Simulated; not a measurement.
## Run report: MgBr₂, single-point calculation

The run: single-point calculation of MgBr₂ (P-3m1, 3 atoms in the cell). Method and program: DFT, PBEsol, all-electron LAPW, scalar-relativistic; levels at fixed fractional wave vectors of a strained or displaced cell, no spin polarisation.

The structure derives from an entry of the Crystallography Open Database. It belongs to a series of runs on one base structure; here: under 15 GPa.

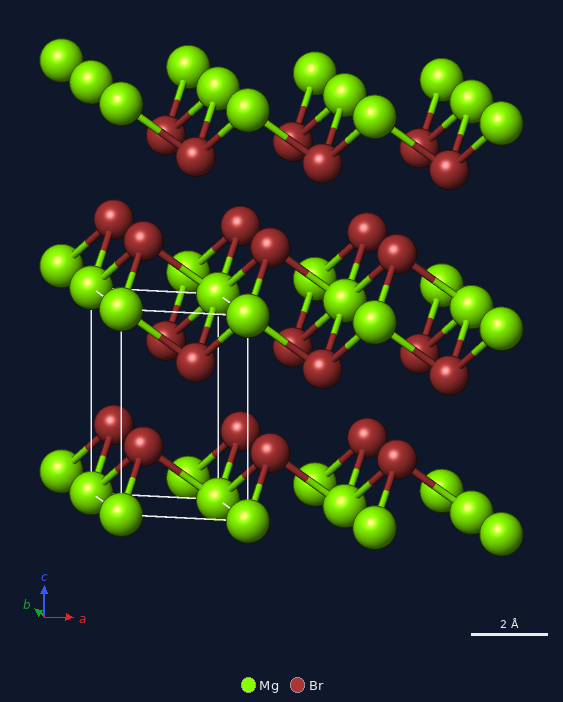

*The input geometry (ball-and-stick view of the cell of the calculation, repeated 3 × 2 × 2, seen slightly off an axis).*

Near neighbours in the crystal (not all of them lie inside the picture): Mg has 6 Br at 2.52 Å; Br has 3 Mg at 2.52 Å.

**Input file**
```yaml
crystal:
  lattice:
    - [3.50741070577, 0.0, 0.0]
    - [-1.75370535288, 3.0375067727, 0.0]
    - [0.0, 0.0, 5.51443604771]
  atoms:
    - { symbol: Mg, position: [0.0, 0.0, 0.0] }
    - { symbol: Br, position: [0.333333333333, 0.666666666667, 0.27259224994] }
    - { symbol: Br, position: [0.666666666667, 0.333333333333, 0.72740775006] }
kpoints:
  mp_grid: { grid: [8, 8, 4] }
scf:
  occupations: { method: fixed }
  convergence: { dr2_threshold: 1.0e-10 }
hamiltonian:
  xc: pbesol
  pseudopotentials: { kind: all_electron, lapw: { basis_error: 0.0005 } }
output:
  forces: true
  stress: true
  eigenstates:
    kpoints:
      - [0.0, 0.0, 0.0]
      - [0.0, 0.0, -0.5]
      - [-0.5, 0.0, 0.0]
      - [-0.5, 0.5, 0.0]
      - [0.0, -0.5, 0.0]
      - [-0.5, 0.0, -0.5]
      - [-0.5, 0.5, 0.5]
      - [0.0, -0.5, 0.5]
  eigenvalues: true
```

Launch command:
```bash
dft run input.yaml --threads 1 --pin off --max-ram 3072MiB --backend cpu --events-out ev --progress --plain --runs-dir out
```

**What the program printed**
```
LAPW: plane waves up to 8.163 Å⁻¹, error target 5.0e-4 eV per atom; small_component_spin mean_spin; Mg in spheres of 1.205 Å, 10 of its electrons in bands, Dirac shells []; Br in spheres of 1.316 Å, 25 of its electrons in bands, Dirac shells [] (how accurate: hamiltonian.pseudopotentials.lapw.basis_error, Limitations)
Engine: dft, aarch64-unknown-linux-gnu
Pseudopotentials: kind: all_electron
Pseudopotential: Mg, LAPW, valence charge 10, lapw/all_electron/scalar/gaussian/Mg, Koelling and Harmon's equation, gaussian nucleus
Pseudopotential: Br, LAPW, valence charge 25, lapw/all_electron/scalar/gaussian/Br, Koelling and Harmon's equation, gaussian nucleus
Functional definition: PBEsol
  exchange = pbesol_x
  correlation = pbesol_c
davidson cushion auto → on  (no smearing: the cushion is to keep the highest requested band from converging to the state above it; pin scf.eigensolver.cushion to override)
Crystal: 3 atoms, lattice volume = 58.750 Å³
Basis set: ecut = 253.89164513771303 eV, 537 PW (Γ), exchange–correlation at level 2
Bands: 36, of which v1, the nominal top of the filled ones, is band 30 counted from 1 (29 counted from 0)
Symmetry: 12 space group operations
Space group: P-3m1 (ITA 164), of the structure as read, at distance tolerance 3.9e-5 Å
k-points: 35 of 256
Non-local potential: Mg, projectors of the file, none
Non-local potential: Br, projectors of the file, none
Initial density: superposition of atomic densities (chi_scale 0.1, normalization cell, long waves kept (reshape's long-wave potential 0.13 eV rms))
Initial wavefunctions: plane waves of lowest kinetic energy (no species holds an atomic orbital)
Functional: x = pbesol(κ = 0.804, μ = 0.12345679012345678), c = pbesol(β = 0.046)
iter 1 solved again at ethr=6.71e-4 eV; its pass at ethr=1.00e-1 eV (dr2=4.03e-1 eV) is discarded
SCF iter   1: F=—  HF=-147200.555906 eV  |F-HF|=—  |Δ(HF+E_count)|=         —  Δρ=2.29e-2  dr2=4.03e-1  ethr=6.71e-4  ⟨swp⟩=2.3  Hψ=8077  notcnv=0
preconditioner: auto → Resta (q_TF=auto, 2.738 Å⁻¹)  ε∞=2.9  [insulator: Δε(μ)=5.052 eV  Ē_g=13.893 eV  n_scr=22 (ndim 8)  ℏωp=19.4 eV  f_vac=0.028  ε∞_Penn≈2.9]
SCF iter   2: F=—  HF=-147200.424504 eV  |F-HF|=—  |Δ(HF+E_count)|=   1.31e-1  Δρ=1.23e-2  dr2=1.18e-1  ethr=6.71e-4  ⟨swp⟩=2.0  Hψ=3850  notcnv=0
SCF iter   3: F=—  HF=-147200.405413 eV  |F-HF|=—  |Δ(HF+E_count)|=   1.91e-2  Δρ=3.76e-3  dr2=1.24e-2  ethr=1.96e-4  ⟨swp⟩=2.0  Hψ=3850  notcnv=0
iter 4 solved again at ethr=6.19e-7 eV; its pass at ethr=2.07e-5 eV (dr2=3.71e-4 eV) is discarded
SCF iter   4: F=—  HF=-147200.406399 eV  |F-HF|=—  |Δ(HF+E_count)|=         —  Δρ=6.78e-4  dr2=3.71e-4  ethr=6.19e-7  ⟨swp⟩=2.0  Hψ=6660  notcnv=0
the basis was enlarged: its passes take 407.0 KiB over the memory plan, 1 of 1 planned eigensolver slots
SCF iter   5: F=—  HF=-147200.405826 eV  |F-HF|=—  |Δ(HF+E_count)|=   5.72e-4  Δρ=2.38e-4  dr2=3.35e-5  ethr=6.19e-7  ⟨swp⟩=3.0  Hψ=4077  notcnv=0
SCF iter   6: F=—  HF=-147200.405845 eV  |F-HF|=—  |Δ(HF+E_count)|=   1.91e-5  Δρ=5.84e-5  dr2=2.17e-6  ethr=5.58e-8  ⟨swp⟩=3.4  Hψ=4136  notcnv=0
SCF iter   7: F=—  HF=-147200.405847 eV  |F-HF|=—  |Δ(HF+E_count)|=   1.68e-6  Δρ=2.53e-5  dr2=4.49e-7  ethr=3.61e-9  ⟨swp⟩=3.3  Hψ=4129  notcnv=0
SCF iter   8: F=—  HF=-147200.405848 eV  |F-HF|=—  |Δ(HF+E_count)|=   6.63e-7  Δρ=5.11e-6  dr2=2.67e-8  ethr=7.49e-10  ⟨swp⟩=3.7  Hψ=4288  notcnv=0
SCF iter   9: F=—  HF=-147200.405848 eV  |F-HF|=—  |Δ(HF+E_count)|=   1.06e-8  Δρ=2.11e-6  dr2=3.57e-9  ethr=4.46e-11  ⟨swp⟩=3.3  Hψ=4121  notcnv=0
SCF iter  10: F=—  HF=-147200.405848 eV  |F-HF|=—  |Δ(HF+E_count)|=   6.05e-9  Δρ=5.32e-7  dr2=2.33e-10  ethr=6.11e-12 (applied; sched 5.95e-12)  ⟨swp⟩=3.6  Hψ=4253  notcnv=0
SCF iter  11: F=-147200.405848 eV  HF=-147200.405848 eV  |F-HF|=2.91e-11  |Δ(HF+E_count)|=    0.00e0  Δρ=1.89e-7  dr2=3.37e-11  ethr=5.62e-12 (applied; sched 1.00e-12)  ⟨swp⟩=3.0  Hψ=3912  notcnv=0
SCF 1 converged in 11 iterations: F = -147200.405848 eV  dr2 = 3.37e-11
```

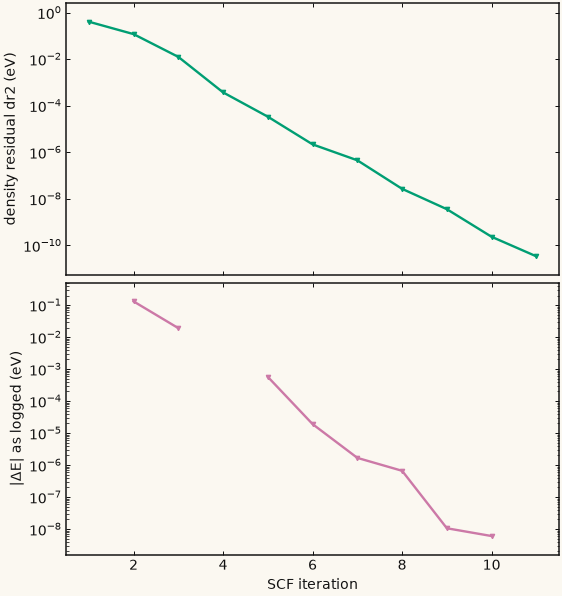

*Convergence of the self-consistent field: density residual dr2 and size of the energy change against the SCF iteration.*

The residual falls at every step.

```
NSCF: frozen V_eff on 8 k-points
SCF converged after 11 iterations
Free energy (F): -147200.405848 eV
Harris-Foulkes:  -147200.405848 eV  (|F-HF|=2.91e-11)
Internal energy: -147200.405848 eV  (E = F + TS)
E sigma→0 (E₀):  -147200.405848 eV
Fermi energy:    8.769423 eV
--- Per-component energies (eV) ---
  E_band       = -4073.722884
  E_kinetic    = 150770.453867
  E_xc         = -5368.643251
  E_electrostatic = -292602.216463  (all electrons and nuclei)
  E_smearing   = -0.000000  (= −TS)
  E_closure    = 0.000000  (closes the sum)
  E_atoms      = -147191.193616  (free atoms, spherical and without spin; not in F)
  Σ components = -147200.405848   (vs F -147200.405848, Δ=0.00e0)
  Basis errors (estimates in eV, not in F): energy 2.4e-4 per atom: plane waves 2.1e-4 (1.1e-4 summed), levels above the bands 0.0e0, relativity 1.4e-8, radial functions 2.4e-5, core shells 2.5e-10; eigenvalues (radial functions only) 1.6e-6; not estimated: angular momenta, meshes, grids; target (lapw.basis_error) 5.0e-4; muffin-tin radii Mg 1.205 Å, Br 1.316 Å
--- Forces (eV/Å), atoms counted from 1 ---
  atom   1  Mg    -0.00000000     0.00000000     0.00000000
  atom   2  Br    -0.00000000     0.00000000    -0.00289092
  atom   3  Br     0.00000000    -0.00000000     0.00289092
  max |Σ_I F_I| component: 1.16e-18 eV/Å
--- Stress (GPa, compression-positive) ---
       14.966240      -0.000000       0.000000
       -0.000000      14.966240      -0.000000
        0.000000      -0.000000      14.947275
  P = ⅓ Tr σ = 14.9599 GPa (149.599 kbar)
--- Band table (eV; the first three rows and the last of 35) ---
  k-point 0: bands = ["-221.9314", "-221.9314", "-157.5588", "-157.5588", "-157.5538", "-157.5538", "-157.5538", "-157.5538", "-65.3589", "-51.0932", "-51.0932", "-51.0923", "-51.0923", "-51.0916", "-51.0915", "-51.0870", "-51.0870", "-51.0868", "-51.0868", "-32.3137", "-32.3137", "-32.3097", "-6.8583", "-5.3922", "3.1415", "7.6782", "7.6782", "8.4576", "8.4576", "8.7694", "13.6870", "14.3662", "17.7933", "17.9332", "17.9332", "18.9876"]
  k-point 1: bands = ["-221.9314", "-221.9314", "-157.5588", "-157.5588", "-157.5538", "-157.5538", "-157.5538", "-157.5538", "-65.3589", "-51.0932", "-51.0932", "-51.0923", "-51.0923", "-51.0916", "-51.0915", "-51.0870", "-51.0870", "-51.0868", "-51.0868", "-32.3137", "-32.3137", "-32.3097", "-6.6865", "-5.6610", "3.8078", "7.5677", "7.7862", "7.7862", "8.3379", "8.3379", "14.4007", "14.7453", "17.6171", "17.6171", "17.6752", "18.4553"]
  k-point 2: bands = ["-221.9314", "-221.9314", "-157.5588", "-157.5588", "-157.5538", "-157.5538", "-157.5538", "-157.5538", "-65.3589", "-51.0932", "-51.0932", "-51.0923", "-51.0923", "-51.0916", "-51.0915", "-51.0870", "-51.0870", "-51.0868", "-51.0868", "-32.3137", "-32.3137", "-32.3097", "-6.2787", "-6.1604", "5.3877", "5.6098", "8.0433", "8.0433", "8.0689", "8.0689", "14.8209", "15.2216", "17.5028", "17.5028", "17.6626", "17.9734"]
  k-point 34: bands = ["-221.9314", "-221.9314", "-157.5588", "-157.5588", "-157.5538", "-157.5538", "-157.5538", "-157.5538", "-65.3584", "-51.0933", "-51.0930", "-51.0929", "-51.0923", "-51.0911", "-51.0911", "-51.0867", "-51.0866", "-51.0865", "-51.0865", "-32.3224", "-32.3195", "-32.3074", "-5.2903", "-5.2479", "3.9755", "4.0105", "5.1538", "5.1817", "7.7744", "7.8321", "15.1259", "15.1323", "16.3455", "17.8551", "18.2694", "18.6640"]
```

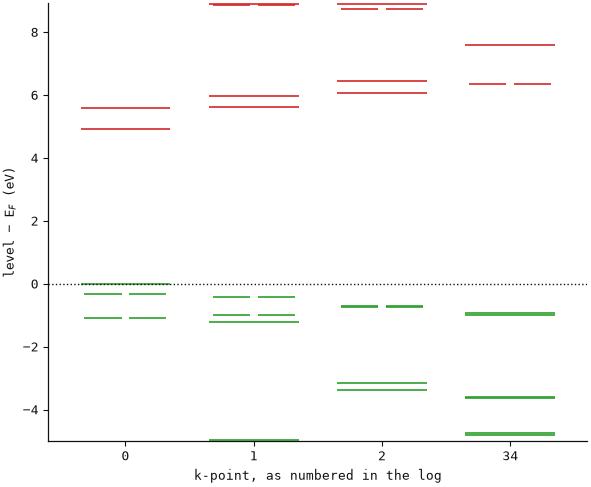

*Kohn–Sham levels near the Fermi level (dotted) at the few k-points that the log prints; levels within 0.02 eV of each other stand side by side.*

Among these points the highest filled and lowest empty levels are 4.92 eV apart; the gap on the full mesh, 4.90 eV, has an edge at a point that isn't printed.

**Results in brief**

```json
{"quantity": "outcome", "value": "converged"}
{"quantity": "space group (tolerance 0.01 Å)", "value": "P-3m1 (164)"}
{"quantity": "electrons in bands (core shells apart)", "value": "60"}
{"quantity": "free energy", "value": "−147200.4058 eV"}
{"quantity": "Fermi energy", "value": "8.769 eV"}
{"quantity": "gap on the k-point mesh", "value": "4.90 eV"}
{"quantity": "pressure", "value": "14.96 GPa"}
{"quantity": "largest force (length of the vector)", "value": "0.003 eV/Å"}
{"quantity": "hardware", "value": "1 thread of Arm Neoverse V1, 24 GiB of memory available, shared host"}
{"quantity": "wall time", "value": "23 s"}
{"quantity": "peak memory", "value": "0.35 GiB"}
```

**Notes**

The cell is under a pressure of 15.0 GPa at this level, so it is not at its equilibrium volume.
